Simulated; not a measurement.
## Single-point calculation, with input and output: MgO

- system: MgO (4 atoms in the cell)
- method: DFT PBE, scalar-relativistic, plane waves, PAW, PAW set soft_1, no spin polarisation

The structure derives from a Materials Project entry.

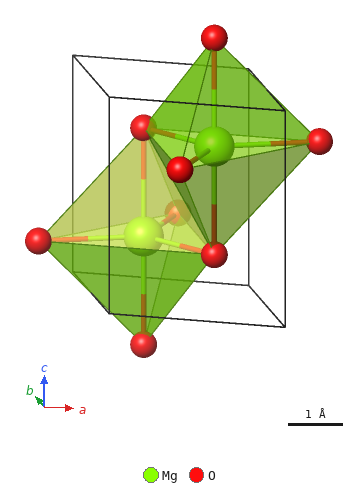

The structure (polyhedral view of the cell of the calculation, seen slightly off an axis; polyhedra are completed across the faces of the cell). An atom can appear more than once, as a periodic image.

The input:
```yaml
crystal:
  lattice:
    - [3.4863778627, 0.0, 0.0]
    - [-1.7431889314, 3.0192917963, 0.0]
    - [0.0, 0.0, 4.17804122]
  atoms:
    - { symbol: Mg, position: [0.66666667, 0.33333333, 0.75] }
    - { symbol: Mg, position: [0.33333333, 0.66666667, 0.25] }
    - { symbol: O, position: [0.66666667, 0.33333333, 0.25] }
    - { symbol: O, position: [0.33333333, 0.66666667, 0.75] }
basis:
  ecutwfc: 520.0
kpoints:
  mp_grid: { grid: [6, 6, 4] }
hamiltonian:
  xc: pbe
  pseudopotentials: { kind: paw, paw: { folder: soft_1 } }
scf:
  occupations: { method: gaussian, width: 0.1 }
output:
  forces: true
  stress: true
  eigenvalues: true
```

Hardware: 2 threads of Arm Neoverse N1, 98 GiB of memory available, shared host.

Launch command:
```bash
dft run input.yaml --threads 2 --pin off --max-ram 4096MiB --backend cpu --events-out ev --progress --plain --runs-dir out
```

The program's output:
```
Engine: dft, aarch64-unknown-linux-gnu
Pseudopotentials: kind: paw
Pseudopotential: Mg, paw, valence charge 10, recommended cutoff 420 eV (normal), [file]
Pseudopotential: O, paw, valence charge 6, recommended cutoff 420 eV (normal), [file]
Functional definition: PBE
  parameter kappa = 0.804
  parameter beta = 0.06672455060314922
  exchange = pbe_x(kappa = kappa, mu = beta*pi^2/3)
  correlation = pbe_c(beta = beta)
Crystal: 4 atoms, lattice volume = 43.980 Å³
Basis set: ecut = 520 eV, 1155 PW (Γ), exchange–correlation on 54×54×64 points (8 copies of the dense FFT grid, shifted against one another)
Bands: 20, of which v1, the nominal top of the filled ones, is band 16 counted from 1 (15 counted from 0)
Symmetry: 24 space group operations
Space group: P63/mmc (ITA 194), of the structure as read, at distance tolerance 3.5e-5 Å
k-points: 21 of 144
Non-local potential: Mg, projectors of the file, l = 0: 3, l = 1: 2, l = 2: 1
Non-local potential: O, projectors of the file, l = 0: 2, l = 1: 2, l = 2: 1
PAW form: soft (Blöchl's): semilocal exchange-correlation on the pseudo side does not see the compensation charge
PAW one-centre angular grid: Mg, 110 points (default); XC on 64 Gauss nodes
PAW one-centre angular grid: O, 110 points (default); XC on 64 Gauss nodes
Initial density: superposition of atomic densities (chi_scale 0.1, normalization cell, long waves kept (reshape's long-wave potential 0.00 eV rms))
Initial wavefunctions: pseudopotential atomic-orbital guess
Functional: x = pbe(κ = 0.804, μ = 0.2195149727645171), c = pbe(β = 0.06672455060314922)
SCF iter   1: F=—  HF=-4988.358737 eV  |F-HF|=—  |Δ(HF+E_count)|=         —  Δρ=6.98e-2  dr2=1.72e0  ethr=3.10e-3  ⟨swp⟩=5.4  Hψ=2094  notcnv=0
preconditioner: auto → Resta (q_TF=auto, 2.587 Å⁻¹)  ε∞=3.2  [insulator: Δε(μ)=3.720 eV  Ē_g=15.156 eV  σ=0.100 eV  W_gap=1.00  n_scr=20 (ndim 8)  ℏωp=22.4 eV  f_vac=0.000  D(μ)=0.00/eV (n_scr^D=0)  ε∞_Penn≈3.2]
SCF iter   2: F=—  HF=-4988.122953 eV  |F-HF|=—  |Δ(HF+E_count)|=   2.36e-1  Δρ=3.65e-2  dr2=5.14e-1  ethr=3.10e-3  ⟨swp⟩=2.4  Hψ=915  notcnv=0
SCF iter   3: F=—  HF=-4988.124134 eV  |F-HF|=—  |Δ(HF+E_count)|=   1.18e-3  Δρ=1.00e-2  dr2=6.25e-2  ethr=1.61e-3  ⟨swp⟩=3.0  Hψ=777  notcnv=0
SCF iter   4: F=—  HF=-4988.122219 eV  |F-HF|=—  |Δ(HF+E_count)|=   1.92e-3  Δρ=4.99e-3  dr2=7.55e-3  ethr=1.95e-4  ⟨swp⟩=2.0  Hψ=667  notcnv=0
SCF iter   5: F=—  HF=-4988.122551 eV  |F-HF|=—  |Δ(HF+E_count)|=   3.32e-4  Δρ=1.27e-3  dr2=5.49e-4  ethr=2.36e-5  ⟨swp⟩=2.0  Hψ=562  notcnv=0
SCF iter   6: F=—  HF=-4988.123512 eV  |F-HF|=—  |Δ(HF+E_count)|=   9.61e-4  Δρ=1.55e-4  dr2=4.78e-6  ethr=1.72e-6  ⟨swp⟩=2.0  Hψ=567  notcnv=0
SCF iter   7: F=—  HF=-4988.123787 eV  |F-HF|=—  |Δ(HF+E_count)|=   2.75e-4  Δρ=1.80e-5  dr2=7.90e-8  ethr=3.13e-10  ⟨swp⟩=5.9  Hψ=2566  notcnv=0
SCF iter   8: F=-4988.123787 eV  HF=-4988.123787 eV  |F-HF|=2.41e-9  |Δ(HF+E_count)|=   3.36e-7  Δρ=3.44e-6  dr2=3.60e-9  ethr=2.47e-10  ⟨swp⟩=2.3  Hψ=1457  notcnv=0
SCF 1 converged in 8 iterations: F = -4988.123787 eV  dr2 = 3.60e-9
  greatest PAW one-centre occupation: 1.000 electrons in one spin orbital (limit 2), on the Mg atom at site 1 (counted from 0), in its partial waves of l = 0
```

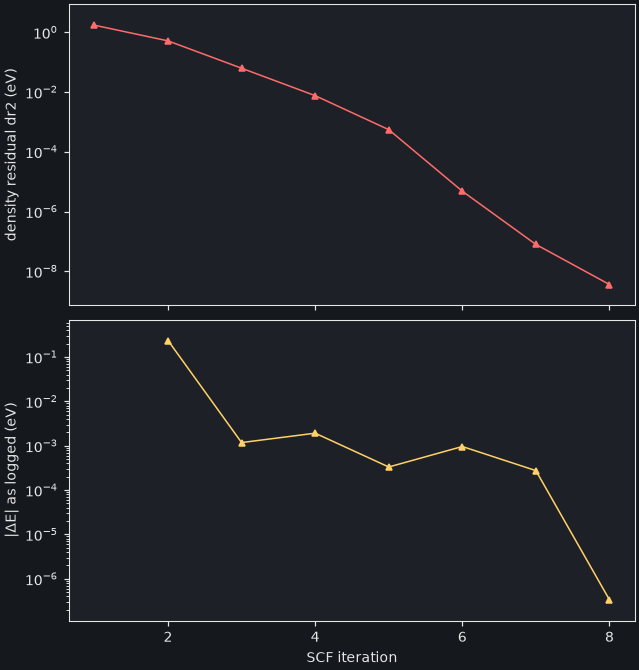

Convergence of the self-consistent field: density residual dr2 and size of the energy change against the SCF iteration. The residual falls at every step.

```
SCF converged after 8 iterations
Free energy (F): -4988.123787 eV
Harris-Foulkes:  -4988.123787 eV  (|F-HF|=2.41e-9)
Internal energy: -4988.123787 eV  (E = F + TS)
E sigma→0 (E₀):  -4988.123787 eV
Fermi energy:    7.874633 eV
--- Per-component energies (eV) ---
  E_band       = -647.561333
  E_kinetic    = 485.743935
  E_local      = -3828.721821  (includes V_loc(G=0)·N_el)
  E_nonlocal   = 494.217929
  E_hartree    = 1314.650116
  E_xc         = -200.604631
  E_vxc        = -256.900715  (∫ρ·V_xc dr)
  E_paw        = -926.563271  (= ΣΔE_a)
  E_vpaw       = -171.202763  (= ΣTr[D̂ρ^β])
  E_aug_tail   = 0.000420  (compensation charges beyond the density's cutoff)
  E_ewald      = -2326.846465
  E_smearing   = -0.000000  (= −TS)
  E_closure    = -0.000000  (closes the sum)
  Σ components = -4988.123787   (vs F -4988.123787, Δ=0.00e0)
--- Forces (eV/Å), atoms counted from 1 ---
  atom   1  Mg     0.00000000     0.00000000     0.00000000
  atom   2  Mg    -0.00000000    -0.00000000     0.00000000
  atom   3  O      0.00000000     0.00000000     0.00000000
  atom   4  O     -0.00000000    -0.00000000     0.00000000
  max |Σ_I F_I| component: 0.00e0 eV/Å
--- Stress (GPa, compression-positive) ---
        4.247471      -0.000000       0.000000
        0.000000       4.247471       0.000000
        0.000000       0.000000       5.358856
  P = ⅓ Tr σ = 4.6179 GPa (46.179 kbar)
--- Band table (eV; the first three rows and the last of 21) ---
  k-point 0: bands = ["-66.1018", "-66.0893", "-32.8889", "-32.8706", "-32.8706", "-32.8433", "-32.8433", "-32.8133", "-10.7803", "-9.3841", "2.5346", "4.4211", "4.4211", "5.3452", "5.3452", "6.1449", "9.6043", "15.6646", "18.4137", "18.7318"]
  k-point 1: bands = ["-66.1000", "-66.0911", "-32.8791", "-32.8666", "-32.8666", "-32.8473", "-32.8473", "-32.8256", "-10.5712", "-9.5803", "2.8142", "4.5470", "4.5470", "5.1665", "5.2005", "5.2005", "10.6834", "14.6182", "18.6044", "18.6044"]
  k-point 2: bands = ["-66.0956", "-66.0956", "-32.8569", "-32.8569", "-32.8569", "-32.8569", "-32.8535", "-32.8535", "-10.0697", "-10.0697", "3.7302", "3.7302", "4.8643", "4.8643", "4.8643", "4.8643", "12.6330", "12.6330", "19.0904", "19.0904"]
  k-point 20: bands = ["-66.0948", "-66.0948", "-32.8995", "-32.8995", "-32.8656", "-32.8656", "-32.8234", "-32.8234", "-9.7259", "-9.7259", "2.5561", "2.5561", "3.6847", "3.6847", "5.7673", "5.7673", "14.3159", "14.3159", "17.0561", "17.0561"]
```

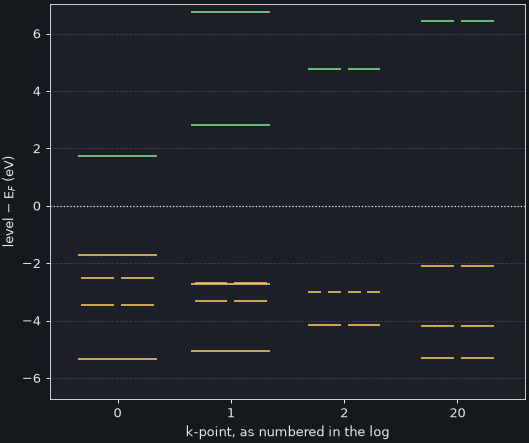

Kohn–Sham levels near the Fermi level (dotted) at the few k-points that the log prints; levels within 0.02 eV of each other stand side by side. Among these points the highest filled and lowest empty levels are 3.46 eV apart, which is the gap on the mesh.

Results in brief:

| quantity | value |
| --- | --- |
| outcome | converged |
| space group (tolerance 0.01 Å) | P6₃/mmc (194) |
| electrons treated | 32 |
| free energy | −4988.1238 eV |
| Fermi energy | 7.875 eV |
| gap on the k-point mesh | 3.46 eV |
| pressure | 4.62 GPa |
| largest force (length of the vector) | under 0.001 eV/Å |
| wall time | 2 s (CPU time 3.4 s) |
| peak memory | 0.28 GiB |
